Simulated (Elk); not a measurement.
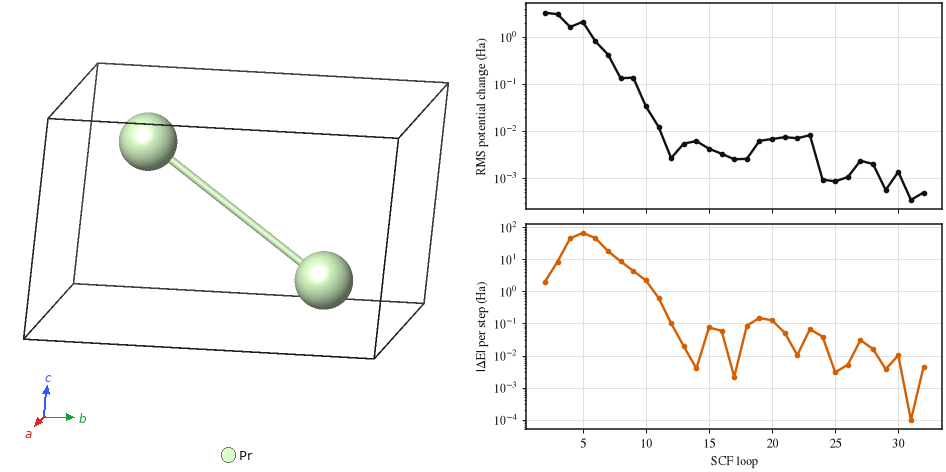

Beside the plot: the structure in its conventional cell.

The plot shows the SCF loops of a calculation: RMS potential change, step-to-step change of the total energy. The target for the potential change is 10⁻⁶ Ha, and the program also tests an averaged energy change.

System: Pr (P2_1/m, 2 atoms in the cell; xy shear strain of +2 %).
Method: Elk, DFT, PBE, all-electron APW+lo, Dirac cores, scalar-relativistic bands; R·Gmax 8, smearing of 0.082 eV, 9×9×5 k-mesh, collinear spins.

Was self-consistency reached?

Answer. It was still iterating, at step 32, when the time limit ended it. The potential change comes down slowly and unevenly, and has reached only 5 × 10⁻⁴ when the run stops.

What is the potential change at the start and at the end?

Answer. It starts near 3 and ends near 5 × 10⁻⁴ Ha.

Timing: the Elk run behind this (2 atoms in its input) was stopped at its time limit after 13 min of wall time on one thread (processor not recorded). Launch command: `OMP_NUM_THREADS=1 elk`.
